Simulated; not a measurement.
# BH (singlet): one geometry, many settings at distance B1–H2 = 1.241 Å

Aim: run BH (singlet) at one geometry under a spread of methods and options, and see what each costs and gives.

The runs use an electronic-structure code, Gaussian basis; the settings change from run to run.

14 further runs of the same task are left out: 9 that didn't finish, 5 set aside as unsound or not needed.

**1. What is computed**

The geometry derives from a PBE0/def2-TZVP stationary point (not a proven minimum). One bond is set to the value named and the two fragments are kept rigid.

2 atoms, charge 0, spin multiplicity 1.

Atoms are counted from 1 here; the program's logs count them from 0.

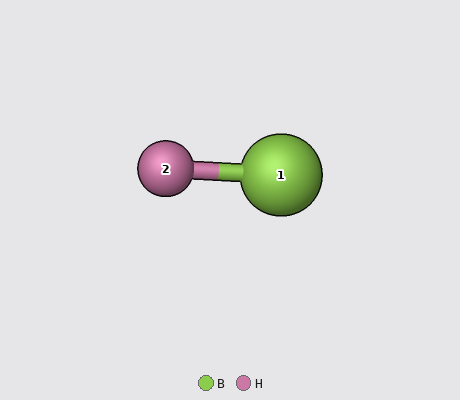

The geometry (boron green, hydrogen pink); atoms are numbered from 1 in the order of the file.

Geometry (Å):

```
B     0.0000    0.0000    0.0000
H     0.0000    0.0000    1.2410
```

**2. CCSD on RHF/6-31G***

Input file in.yaml:

```yaml
crystal:
  periodic: [false, false, false]
  atoms:
    - {symbol: B, position_ang: [0.000000, 0.000000, 0.000000]}
    - {symbol: H, position_ang: [0.000000, 0.000000, 1.241044]}
basis:
  gaussian: {orbitals: "6-31G*", fitting: {mean_field: def2-universal-jkfit}}
magnetization: {spin_polarized: false}
correlation: {method: ccsd, electrons: all}
```

Run with:

```sh
$ dft run in.yaml --threads 1 --pin off --events-out ev --progress --plain --max-ram 2393MiB
```

What it wrote:

```text
Functional definition: HF
  name "HF"
  cite "Fock, Z. Phys. 61, 126 (1930) doi:10.1007/BF01340294"
  parent pbe
  exchange = exact_x
  correlation = 0
93 factors; integrals over basis functions are off by at most 7.7e-2 eV
mean field evaluation 1: about -683.1788 eV, gradient 7.5e0 eV
mean field evaluation 2: about -683.4697 eV, gradient 2.2e0 eV
mean field evaluation 4: about -683.5001 eV, gradient 4.9e-2 eV
mean field evaluation 8: about -683.4697 eV, gradient 2.2e0 eV
mean field -683.50013582 eV, -25.1181666982 hartree, gradient 8.3e-7 eV, S^2 0.000000; 0 other end points of the search recorded, 0 dependent functions left out; unrestricted orbitals would lower it
reference -683.50013582 eV, -25.1181666982 hartree; 3, 3 occupied and 14, 14 virtual orbitals, 93 factors
second order -1.56789931 eV of doubles, -0.00000000 eV of singles
cycle   1  -1.95889196 eV  change   -3.9e-1 eV  update   6.5e-2
cycle   2  -2.23190330 eV  change   -2.7e-1 eV  update   3.4e-2
cycle   3  -2.24519034 eV  change   -1.3e-2 eV  update   9.2e-3
cycle   4  -2.25027016 eV  change   -5.1e-3 eV  update   2.4e-3
cycle   5  -2.24760193 eV  change    2.7e-3 eV  update   8.7e-4
cycle   6  -2.24878051 eV  change   -1.2e-3 eV  update   2.6e-4
cycle   7  -2.24856055 eV  change    2.2e-4 eV  update   5.2e-5
cycle   8  -2.24854686 eV  change    1.4e-5 eV  update   9.5e-6
cycle   9  -2.24855548 eV  change   -8.6e-6 eV  update   1.7e-6
cycle  10  -2.24855311 eV  change    2.4e-6 eV  update   4.5e-7
Total energy: -685.74868893 eV, -25.2007995009 hartree
```

It took 0.09 s on 1 thread of Arm Neoverse V2, shared host.

From the report: correlation -2.2486 eV; T1 0.012; largest double amplitude 0.13.

**3. MP2 on RHF/pcseg-2**

Input file in.yaml:

```yaml
crystal:
  periodic: [false, false, false]
  atoms:
    - {symbol: B, position_ang: [0.000000, 0.000000, 0.000000]}
    - {symbol: H, position_ang: [0.000000, 0.000000, 1.241044]}
basis:
  gaussian: {orbitals: pcseg-2}
magnetization: {spin_polarized: false}
correlation: {method: mp2, electrons: all}
```

The command is unchanged.

What it wrote:

```text
Functional definition: HF
  name "HF"
  cite "Fock, Z. Phys. 61, 126 (1930) doi:10.1007/BF01340294"
  parent pbe
  exchange = exact_x
  correlation = 0
255 factors; integrals over basis functions are off by at most 1.4e-3 eV
mean field evaluation 1: about -683.3742 eV, gradient 7.5e0 eV
mean field evaluation 2: about -683.3730 eV, gradient 7.5e0 eV
mean field evaluation 4: about -683.7652 eV, gradient 5.3e-1 eV
mean field evaluation 8: about -683.7676 eV, gradient 8.1e-4 eV
mean field -683.76764759 eV, -25.1279975746 hartree, gradient 2.0e-6 eV, S^2 0.000000; 0 other end points of the search recorded, 0 dependent functions left out; unrestricted orbitals would lower it
mean field evaluation 16: about -683.9315 eV, gradient 2.4e-1 eV
reference -683.76764759 eV, -25.1279975746 hartree; 3, 3 occupied and 41, 41 virtual orbitals, 255 factors
second order -2.03077736 eV of doubles, -0.00000000 eV of singles
Total energy: -685.79842495 eV, -25.2026272661 hartree
```

It took 0.12 s on 1 thread of Arm Neoverse V2, shared host.

**4. CASSCF(4,7)/def2-mTZVP**

Input file in.yaml:

```yaml
crystal:
  periodic: [false, false, false]
  atoms:
    - {symbol: B, position_ang: [0.000000, 0.000000, 0.000000]}
    - {symbol: H, position_ang: [0.000000, 0.000000, 1.241044]}
basis:
  gaussian: {orbitals: def2-mTZVP, fitting: {mean_field: def2-universal-jkfit}}
correlation: {active_space: {window: {electrons: 4, orbitals: 7}, states: [{multiplicity: 1, weights: [1, 1, 0.5, 0.5]}]}}
```

Launched as before.

What it wrote:

```text
Functional definition: HF
  name "HF"
  cite "Fock, Z. Phys. 61, 126 (1930) doi:10.1007/BF01340294"
  parent pbe
  exchange = exact_x
  correlation = 0
93 factors; integrals over basis functions are off by at most 5.1e-1 eV
mean field evaluation 1: about -683.3682 eV, gradient 7.3e0 eV
mean field evaluation 2: about -683.6919 eV, gradient 2.4e0 eV
mean field evaluation 4: about -683.7416 eV, gradient 1.0e-1 eV
mean field -683.74177773 eV, -25.1270468747 hartree, gradient 1.8e-6 eV, S^2 0.000000; 0 other end points of the search recorded, 0 dependent functions left out
reference -683.74177773 eV, -25.1270468747 hartree; 3, 3 occupied and 19, 19 virtual orbitals, 93 factors
state -685.18071351 eV, -25.1799267894 hartree
state -682.18197532 eV, -25.0697251936 hartree
state -681.95039235 eV, -25.0612146764 hartree
state -678.63663215 eV, -24.9394362352 hartree
Total energy: -682.55206703 eV, -25.0833258130 hartree
```

Run time: 0.93 s. Hardware: 1 thread of Arm Neoverse V2, shared host.

From the report: 441 determinants; active occupations (of the averaged states) 1.94, 1.14, 0.55, 0.33, 0.03, 0.01, 0.01.

**5. NEVPT4(SD)(2,4)/aug-cc-pVDZ**

Input file in.yaml:

```yaml
crystal:
  periodic: [false, false, false]
  atoms:
    - {symbol: B, position_ang: [0.000000, 0.000000, 0.000000]}
    - {symbol: H, position_ang: [0.000000, 0.000000, 1.241044]}
basis:
  gaussian: {orbitals: aug-cc-pVDZ}
correlation: {method: fic_nevpt4_sd, electrons: outside_noble_gas, active_space: {window: {electrons: 2, orbitals: 4}, states: [{multiplicity: 1, weights: [0.5, 1]}], root: 1}}
```

Launched as before.

What it wrote:

```text
Functional definition: HF
  name "HF"
  cite "Fock, Z. Phys. 61, 126 (1930) doi:10.1007/BF01340294"
  parent pbe
  exchange = exact_x
  correlation = 0
501 factors; integrals over basis functions are off by at most 2.0e-7 eV
mean field evaluation 1: about -683.3435 eV, gradient 7.2e0 eV
mean field evaluation 2: about -683.3429 eV, gradient 7.2e0 eV
mean field evaluation 4: about -683.7216 eV, gradient 4.6e-1 eV
mean field evaluation 8: about -683.7242 eV, gradient 1.9e-4 eV
mean field -683.72421903 eV, -25.1264016046 hartree, gradient 1.0e-6 eV, S^2 0.000000; 0 other end points of the search recorded, 0 dependent functions left out; unrestricted orbitals would lower it
reference -683.72421903 eV, -25.1264016046 hartree; 3, 3 occupied and 29, 29 virtual orbitals, 501 factors
state -684.35047960 eV, -25.1494162559 hartree
state -681.13638506 eV, -25.0313004601 hartree
state -684.35047960 eV, -25.1494162559 hartree; corrected -686.15552190 eV, -25.2157503368 hartree
state -681.13638506 eV, -25.0313004601 hartree; corrected -683.17462768 eV, -25.1062044950 hartree
Total energy: -683.17462768 eV, -25.1062044950 hartree
```

It took 0.57 s on 1 thread of Arm Neoverse V2, shared host.

From the report: 8 determinants; active occupations (of the averaged states) 1.29, 0.67, 0.02, 0.01.

**6. MRCISD+Q(2,8)/6-31++G****

Input file in.yaml:

```yaml
crystal:
  periodic: [false, false, false]
  atoms:
    - {symbol: B, position_ang: [0.000000, 0.000000, 0.000000]}
    - {symbol: H, position_ang: [0.000000, 0.000000, 1.241044]}
basis:
  gaussian: {orbitals: "6-31++G**"}
correlation: {method: fic_mrcisd_q, electrons: valence, active_space: {window: {electrons: 2, orbitals: 8}}}
```

The command is unchanged.

What it wrote (excerpt; [...] marks lines left out):

```text
Functional definition: HF
  name "HF"
  cite "Fock, Z. Phys. 61, 126 (1930) doi:10.1007/BF01340294"
  parent pbe
[...]
222 factors; integrals over basis functions are off by at most 1.8e-3 eV
[...]
mean field -683.65189840 eV, -25.1237438702 hartree, gradient 3.8e-6 eV, S^2 0.000000; 0 other end points of the search recorded, 0 dependent functions left out; unrestricted orbitals would lower it
reference -683.65189840 eV, -25.1237438702 hartree; 3, 3 occupied and 22, 22 virtual orbitals, 222 factors
state -684.87000987 eV, -25.1685086410 hartree
contracted CI cycle   1: correlation 0.00000000 eV, 0.0000000000 hartree, residual 8.93e0 eV
contracted CI cycle   2: correlation -1.07027843 eV, -0.0393320069 hartree, residual 2.19e0 eV
contracted CI cycle   3: correlation -1.14010319 eV, -0.0418980193 hartree, residual 6.59e-1 eV
contracted CI cycle   4: correlation -1.14625589 eV, -0.0421241270 hartree, residual 1.97e-1 eV
contracted CI cycle   5: correlation -1.14689273 eV, -0.0421475303 hartree, residual 6.98e-2 eV
contracted CI cycle   6: correlation -1.14698608 eV, -0.0421509611 hartree, residual 2.65e-2 eV
contracted CI cycle   7: correlation -1.14699859 eV, -0.0421514207 hartree, residual 8.43e-3 eV
contracted CI cycle   8: correlation -1.14699991 eV, -0.0421514692 hartree, residual 2.93e-3 eV
contracted CI cycle   9: correlation -1.14700006 eV, -0.0421514749 hartree, residual 9.70e-4 eV
state -684.87000987 eV, -25.1685086410 hartree; corrected -686.04247498 eV, -25.2115959394 hartree
WARN: 1 active orbitals are nearly empty or full. The corrections depend on them more than the energy does, and are more stable in an active space without them
Total energy: -686.04247498 eV, -25.2115959394 hartree
```

It took 1.6 s on 1 thread of Arm Neoverse V2, shared host.

From the report: 24 determinants; active occupations 1.86, 0.06, 0.06, 0.01, 0.00, 0.00, 0.00, 0.00. The report marks this result as in doubt.

**7. MP2 on UHF/6-31++G****

Input file in.yaml:

```yaml
crystal:
  periodic: [false, false, false]
  atoms:
    - {symbol: B, position_ang: [0.000000, 0.000000, 0.000000]}
    - {symbol: H, position_ang: [0.000000, 0.000000, 1.241044]}
basis:
  gaussian: {orbitals: "6-31++G**"}
magnetization: {spin_polarized: true, initial_magnetization: 0}
correlation: {method: mp2, electrons: all}
accuracy: high
```

The command is unchanged.

What it wrote:

```text
Functional definition: HF
  name "HF"
  cite "Fock, Z. Phys. 61, 126 (1930) doi:10.1007/BF01340294"
  parent pbe
  exchange = exact_x
  correlation = 0
416 factors; integrals over basis functions are off by at most 2.6e-9 eV
mean field evaluation 1: about -683.2797 eV, gradient 5.1e0 eV
mean field evaluation 2: about -683.2789 eV, gradient 5.1e0 eV
mean field evaluation 4: about -683.6493 eV, gradient 3.3e-1 eV
mean field evaluation 8: about -683.6519 eV, gradient 3.2e-4 eV
mean field evaluation 16: about -683.7383 eV, gradient 6.0e-1 eV
mean field evaluation 32: about -683.6536 eV, gradient 4.3e-3 eV
mean field evaluation 64: about -677.3414 eV, gradient 9.2e0 eV
mean field evaluation 96: about -683.6523 eV, gradient 4.5e0 eV
mean field -683.80553056 eV, -25.1293897479 hartree, gradient 8.0e-8 eV, S^2 0.447923; 11 other end points of the search recorded, 0 dependent functions left out
reference -683.80553056 eV, -25.1293897479 hartree; 3, 3 occupied and 22, 22 virtual orbitals, 416 factors
second order -1.48302772 eV of doubles, -0.00000000 eV of singles
Total energy: -685.28855828 eV, -25.1838900114 hartree
```

Run time: 0.24 s. Hardware: 1 thread of Arm Neoverse V2, shared host.

From the report: ⟨S²⟩ of the determinant 0.448 (pure singlet: 0.00).

**8. CCSD(T)/cc-pVQZ**

Input file in.yaml:

```yaml
crystal:
  periodic: [false, false, false]
  atoms:
    - {symbol: B, position_ang: [0.000000, 0.000000, 0.000000]}
    - {symbol: H, position_ang: [0.000000, 0.000000, 1.241044]}
basis:
  gaussian: {orbitals: cc-pVQZ}
magnetization: {spin_polarized: false}
hamiltonian: {xc: {name: r2SCAN}}
correlation: {method: ccsd_t, electrons: all}
output: {forces: true}
```

Launched as before.

What it wrote (excerpt; [...] marks lines left out):

```text
Functional definition: r2SCAN
  name "r2SCAN"
  cite "Furness, Kaplan, Ning, Perdew & Sun, J. Phys. Chem. Lett. 11, 8208 (2020) doi:10.1021/acs.jpclett.0c02405"
  cite "Furness, Kaplan, Ning, Perdew & Sun, J. Phys. Chem. Lett. 11, 9248 (2020) doi:10.1021/acs.jpclett.0c03077"
  parent r2scan
[...]
506 factors; integrals over basis functions are off by at most 1.1e-3 eV
[...]
mean field -687.47993456 eV, -25.2644216045 hartree, gradient 1.3e-6 eV, S^2 0.000000; 0 other end points of the search recorded, 0 dependent functions left out; unrestricted orbitals would lower it
[...]
reference -683.77657897 eV, -25.1283257966 hartree; 3, 3 occupied and 82, 82 virtual orbitals, 506 factors
second order -2.78532790 eV of doubles, -0.06355707 eV of singles
cycle   1  -3.22027712 eV  change   -3.7e-1 eV  update   6.0e-2
[...]
cycle  10  -3.48080400 eV  change   -2.3e-6 eV  update   2.3e-6
perturbative correction -0.07335784 eV, -0.0026958507 hartree
[...]
Total energy: -687.33074081 eV, -25.2589388351 hartree
Atom 0 at     0.000000     0.000000     0.000000 Å, force     0.000000     0.000000     0.223238 eV/Å
Atom 1 at     0.000000     0.000000     1.241044 Å, force    -0.000000    -0.000000    -0.223238 eV/Å
Dipole moment:     0.000000    -0.000000     0.283947 e Å
```

Wall time 6.5 s (1 thread of Arm Neoverse V2, shared host); peak memory 0.31 GiB.

From the report: correlation -3.5542 eV; T1 0.010; largest double amplitude 0.10. The orbitals are Kohn-Sham ones, so correlation energy and T1 don't compare with those on Hartree-Fock orbitals.

**9. CCSD/cc-pVTZ-DK**

Input file in.yaml:

```yaml
crystal:
  periodic: [false, false, false]
  atoms:
    - {symbol: B, position_ang: [0.000000, 0.000000, 0.000000]}
    - {symbol: H, position_ang: [0.000000, 0.000000, 1.241044]}
basis:
  gaussian: {orbitals: cc-pVTZ-DK}
magnetization: {spin_polarized: true, initial_magnetization: 0}
hamiltonian: {xc: {name: r2SCAN}}
correlation: {method: ccsd, electrons: valence}
output: {forces: true}
```

Launched as before.

What it wrote (excerpt; [...] marks lines left out):

```text
Functional definition: r2SCAN
  name "r2SCAN"
  cite "Furness, Kaplan, Ning, Perdew & Sun, J. Phys. Chem. Lett. 11, 8208 (2020) doi:10.1021/acs.jpclett.0c02405"
  cite "Furness, Kaplan, Ning, Perdew & Sun, J. Phys. Chem. Lett. 11, 9248 (2020) doi:10.1021/acs.jpclett.0c03077"
  parent r2scan
[...]
253 factors; integrals over basis functions are off by at most 9.2e-4 eV
[...]
mean field -687.72885767 eV, -25.2735693601 hartree, gradient 7.2e-6 eV, S^2 0.389329; 3 other end points of the search recorded, 0 dependent functions left out
1 core orbitals not correlated: weight in the atoms' cores, before any rotation towards them, 1.000 or more for the frozen orbitals, at most 0.000 for the correlated occupied ones
reference -684.09527436 eV, -25.1400376361 hartree; 2, 2 occupied and 41, 41 virtual orbitals, 253 factors
second order -1.75184193 eV of doubles, -0.04494127 eV of singles
cycle   1  -2.13090915 eV  change   -3.3e-1 eV  update   5.7e-2
[...]
cycle  15  -2.57348301 eV  change    4.9e-7 eV  update   7.9e-7
[...]
Total energy: -686.66875737 eV, -25.2346113924 hartree
Relativity: scalar
Atom 0 at     0.000000     0.000000     0.000000 Å, force     0.000000     0.000000     0.118000 eV/Å
Atom 1 at     0.000000     0.000000     1.241044 Å, force    -0.000000    -0.000000    -0.118000 eV/Å
Dipole moment:    -0.000000    -0.000000     0.281379 e Å
```

Wall time 3 s (1 thread of Arm Neoverse V2, shared host).

From the report: ⟨S²⟩ of the determinant 0.389 (pure singlet: 0.00); correlation -2.5735 eV; T1 0.139; largest double amplitude 0.12. The orbitals are Kohn-Sham ones, so correlation energy and T1 don't compare with those on Hartree-Fock orbitals.

**10. BCCD on RHF/aug-cc-pVDZ**

Input file in.yaml:

```yaml
crystal:
  periodic: [false, false, false]
  atoms:
    - {symbol: B, position_ang: [0.000000, 0.000000, 0.000000]}
    - {symbol: H, position_ang: [0.000000, 0.000000, 1.241044]}
basis:
  gaussian: {orbitals: aug-cc-pVDZ}
magnetization: {spin_polarized: false}
correlation: {method: bccd, electrons: outside_noble_gas}
```

The command is unchanged.

What it wrote (excerpt; [...] marks lines left out):

```text
Functional definition: HF
  name "HF"
  cite "Fock, Z. Phys. 61, 126 (1930) doi:10.1007/BF01340294"
  parent pbe
[...]
315 factors; integrals over basis functions are off by at most 3.9e-4 eV
[...]
mean field -683.72422010 eV, -25.1264016436 hartree, gradient 1.0e-6 eV, S^2 0.000000; 0 other end points of the search recorded, 0 dependent functions left out; unrestricted orbitals would lower it
1 core orbitals not correlated: weight in the atoms' cores, before any rotation towards them, 1.000 or more for the frozen orbitals, at most 0.000 for the correlated occupied ones
reference -683.72422010 eV, -25.1264016436 hartree; 2, 2 occupied and 29, 29 virtual orbitals, 315 factors
second order -1.69910806 eV of doubles, -0.00000000 eV of singles
cycle   1  -2.15333916 eV  change   -4.5e-1 eV  update   6.6e-2
[...]
cycle  11  -2.44678785 eV  change    4.8e-8 eV  update   7.7e-7
Total energy: -686.17100795 eV, -25.2163194386 hartree
```

It took 0.21 s on 1 thread of Arm Neoverse V2, shared host.

From the report: correlation -2.4468 eV; largest double amplitude 0.06.

**11. The runs in one table**

 † marks a result that the program doubts.

```
                                                     level         correlated  functions  energy (eV)    time
                                        CCSD on RHF/6-31G*                all         17    -685.7487  0.09 s
                                        MP2 on RHF/pcseg-2                all         44    -685.7984  0.12 s
           CASSCF(4,7)/def2-mTZVP (mean of several states)                            22    -682.5521  0.93 s
NEVPT4(SD)(2,4)/aug-cc-pVDZ (excited root 1 of an average)  outside noble gas         32    -683.1746  0.57 s
                                 MRCISD+Q(2,8)/6-31++G** †            valence         25    -686.0425   1.6 s
                                      MP2 on UHF/6-31++G**                all         25    -685.2886  0.24 s
                      CCSD(T)/cc-pVQZ (on r2SCAN orbitals)                all         85    -687.3307   6.5 s
                      CCSD/cc-pVTZ-DK (on r2SCAN orbitals)            valence         44    -686.6688     3 s
                                   BCCD on RHF/aug-cc-pVDZ  outside noble gas         32    -686.1710  0.21 s
```

**12. What came out**

| quantity | value |
| --- | --- |
| runs | 9 |
| quickest | CCSD on RHF/6-31G*, 0.09 s |
| slowest | CCSD(T)/cc-pVQZ (on r2SCAN orbitals), 6.5 s |

Total energies in different bases, with other cores or another treatment of relativity can't be set against each other. CCSD(T)/cc-pVQZ (on r2SCAN orbitals) took 72 times as long as CCSD on RHF/6-31G*; the jobs differ in more than the method.
